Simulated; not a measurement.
# Cs₂NaYBr₆: a superstructure and its bands

Cs₂NaYBr₆, cubic, space group Fm3̄m (No. 225), with a = 11.305 Å. The primitive cell is twice as large as that of a simpler lattice with five atoms a cell, if the elements that take turns on its sites are counted as one. The map shows how much of each wave vector k of the small cell the states hold. For this picture levels are drawn 200 meV wide (full width at half height); bright means much weight. Taken from an LDA calculation by the program (a plane-wave cutoff of 420 eV and 4 × 4 × 4 k-points). Zero is the highest filled state on the path. Labels are those of the small cell's zone, taken as ideal.

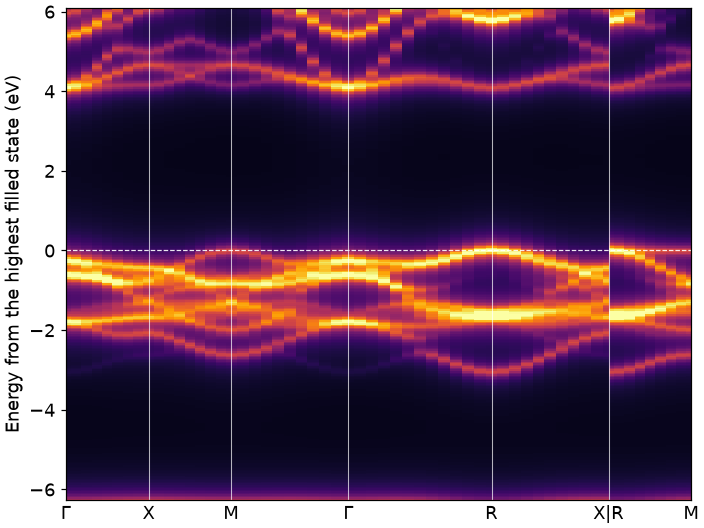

Between −5.0 eV and the highest filled state on the path, 75 % of the weight lies in levels that hold at least 0.8 of a state (levels at one energy counted together), and 11 % in levels under half. The small cell's filled bands are therefore still easy to follow. Deeper bands aren't counted, and may be mixed less or more. The gap on this path is 4.09 eV.

**Why are some of the bands faint?** The true cell is two times as large, so two wave vectors of the small cell fold onto one, and the order mixes their states. A state's shares over them add up to one. A state that is faint here has its weight at the others. Shares near one half mark states that the order mixes from the two.

Gaps from this functional are too small as a rule. Spin–orbit coupling is left out.

Cost of the run (SCF, states at listed k-points, bands and DOS, LDA, Cs2NaYBr6, 10 atoms, k-mesh 4×4×4, cutoff 420 eV, dense mesh 6×6×6): 24 s of wall time on 4 threads of AMD EPYC 9R14 (Zen 4), shared host.
